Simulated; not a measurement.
# Where the states of Ta₂CS₂ monolayer lie

Ta₂CS₂ monolayer; a = 3.197 Å in the plane. Calculated with the LDA functional (a plane-wave cutoff of 420 eV and 12 × 12 × 1 k-points). The curves are smoothed (Gaussian, σ = 0.17 eV). Zero is the Fermi level.

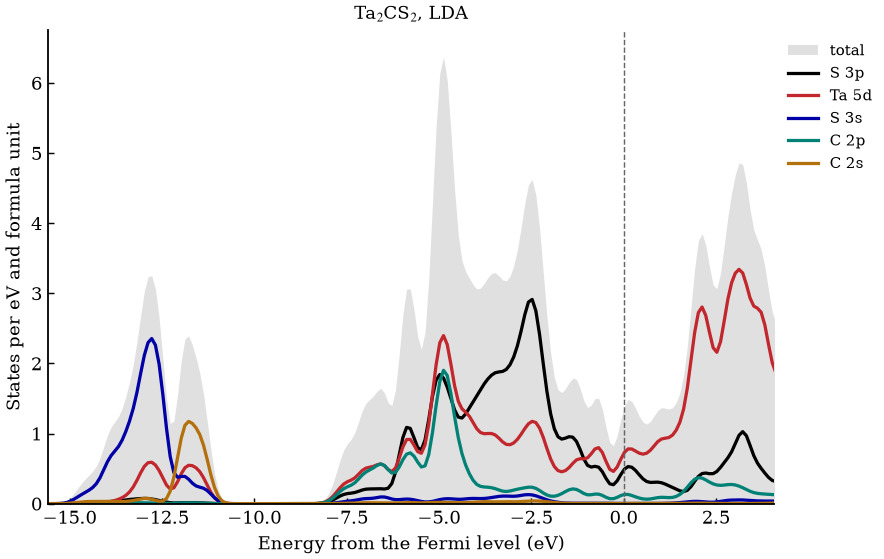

At the Fermi level the density of states is 1.3 states per eV and formula unit, a mix of Ta 5d (52 %) and S 3p (35 %). That is read off the smoothed curve; the run's unsmoothed value, 1.7, hangs more on the mesh. From the Fermi level filled states run without a break down to −8.1 eV; the lowest 1 eV of this range is a mix of Ta 5d (36 %), C 2p (28 %) and S 3p (17 %).

Spin–orbit coupling is left out; with Ta it would split and shift some states.

Run time: 5.6 s on 4 threads of Arm Neoverse V2, shared host (SCF, states at listed k-points, fields at the nuclei and DOS, LDA, Ta2CS2, 5 atoms, k-mesh 12×12×1, cutoff 420 eV).
